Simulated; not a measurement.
The system is Eu, space group P-6m2.

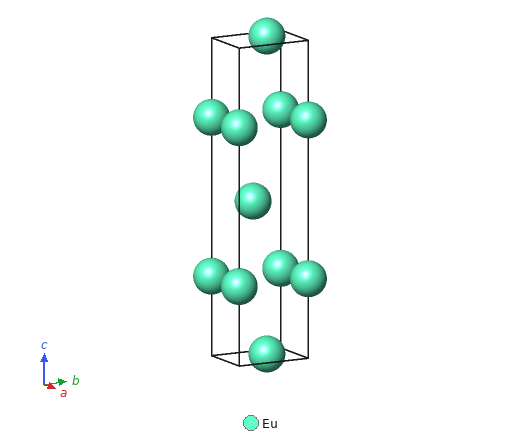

The structure (europium green). Some periodic images of atoms are drawn too.

Symmetry: P-6m2, No. 187, hexagonal system. The conventional cell has a = 3.983 Å, b = 3.983 Å, c = 12.766 Å, α = 90.00°, β = 90.00°, γ = 120.00°. Eu has 12 Eu at 3.93 to 3.98 Å nearest. Nearest to Eu lie 12 Eu at 3.94 to 3.98 Å.

```cif
data_structure
_symmetry_space_group_name_H-M 'P 1'
_symmetry_Int_Tables_number 1
_cell_length_a 3.9831
_cell_length_b 3.9831
_cell_length_c 12.7662
_cell_angle_alpha 90.000
_cell_angle_beta 90.000
_cell_angle_gamma 120.000
_cell_volume 175.40
loop_
_atom_site_label
_atom_site_type_symbol
_atom_site_fract_x
_atom_site_fract_y
_atom_site_fract_z
_atom_site_occupancy
Eu1 Eu 0.00000 0.00000 0.74977 1
Eu2 Eu 0.33333 0.66667 0.00000 1
Eu3 Eu 0.00000 0.00000 0.25023 1
Eu4 Eu 0.66667 0.33333 0.50000 1
```

Computed with an electronic-structure code: PBEsol with U = 6 eV on Eu f; plane-wave spin-polarised DFT, collinear, default PAW files, self-consistent single point. Run with cutoff 420 eV, 14×14×4 k-mesh, Fermi-Dirac occupations, smearing width 0.15 eV, search for lower states off, initial order ferro ++++, supercell matrix ([1, 0, 0], [0, 1, 0], [0, 0, 1]), start orbitals atoms, starting moments 7 7 7 7 μB. The run is spin-polarised. Functional: PBEsol with U = 6 eV on Eu f. The cell is a computed entry of a database, at its computed volume; whether it is the phase that this substance takes at low temperature was not checked, so the results belong to this structure alone. The program's own search for lower states was off in the run that this rests on. The 4f shell is half filled, so it carries no orbital moment to first order.

Question: Predict the site moment.

By Hund's rule a half-filled 4f shell holds seven parallel spins, so Eu carries about 7 μB. The site moments add up to 29.06 μB, near the cell's 30.28 μB; the rest lies between the atoms. Symmetry leaves 3 kinds of site among the 4 atoms, and equivalent atoms carry values of equal size. Of the site moment by atom, the largest in size is 7.27 μB, on Eu1.

Site moment by atom:

```csv
atom,site moment (μB)
Eu1,7.27
Eu2,7.26
Eu3,7.27
Eu4,7.26
```

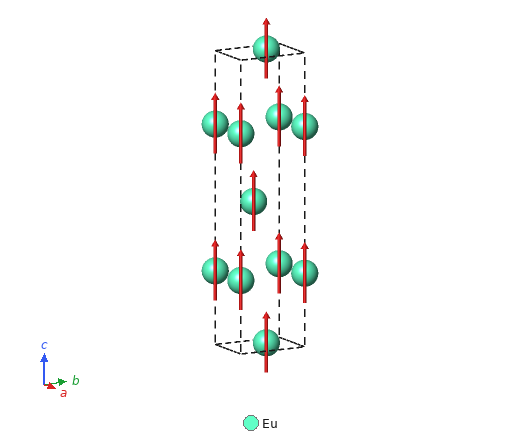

Site moment as arrows, the longest 7.27 μB. Up and down stand for the sign. Arrows give size and sign along the axis of quantisation, drawn up and down the page.

Run time: 4.1 min on 2 threads of Arm Neoverse V2, shared host (SCF, PBEsol+U, spin-polarised, Eu, 4 atoms, k-mesh 14×14×4, cutoff 420 eV).

[Logs and program files are shortened in this print: banners, set-up blocks, solver, clock and traceback lines can be left out without a mark of their own.]

[Logs are printed without paths, hosts, clocks, repeated set-up lines and the standing remarks that a program may print on its own settings, such as how far it seeks lower states.]

[Hosts, paths, dates, database ids (printed as entryN), source tags and the programs' standing remarks are cut or masked in the printed files.]

[Where a cell is said to come from a database of computed structures, the database is the Materials Project.]
